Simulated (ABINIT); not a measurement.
# The band structure of KF

KF, cubic, space group Pm3̄m (No. 221), with a = 3.259 Å. The bands below were computed with LDA in ABINIT (a plane-wave cutoff of 980 eV). Dots are the computed points. Zero is the top of the valence band.

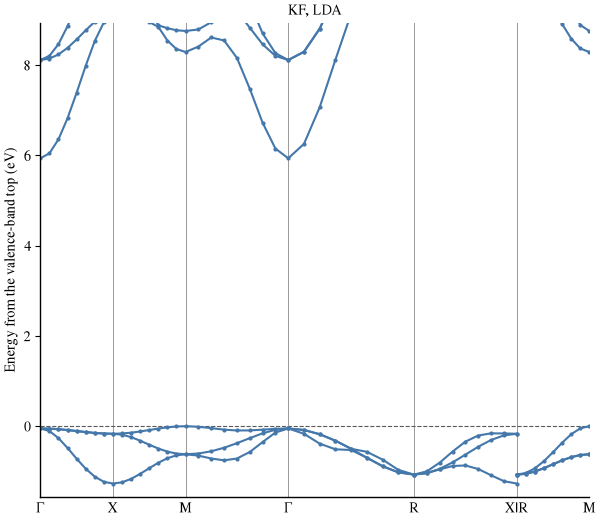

On the lines shown, the highest filled state is at M, the lowest empty one at Γ. The gap between them is 5.94 eV and indirect; the smallest vertical gap is 5.99 eV, at Γ. The uppermost set of filled bands, three in number, spans 1.3 eV on these lines. LDA as a rule gives too small a gap, so the measured one is probably larger. KF normally takes another structure (Fm3̄m).

| point | highest filled (eV) | lowest empty (eV) | difference (eV) |
| --- | --- | --- | --- |
| Γ | −0.05 | 5.94 | 5.99 |
| X | −0.17 | 9.11 | 9.28 |
| M | 0.00 | 8.29 | 8.29 |
| R | −1.07 | 10.28 | 11.36 |

Some of these levels lie outside the frame of the plot.

Measured cost of this study's runs, whether or not they are used above (ABINIT, LDA, KF, 2 atoms, cutoff 36 Ha), all on 4 MPI ranks of Arm Neoverse V2, shared host:

| run | k-mesh | wall time |
| --- | --- | --- |
| SCF | 6×6×6 | 5 s |
| bands | – | 6.4 s |

Each time is that of one step. Some steps read the files of earlier runs, which need not all be listed here.
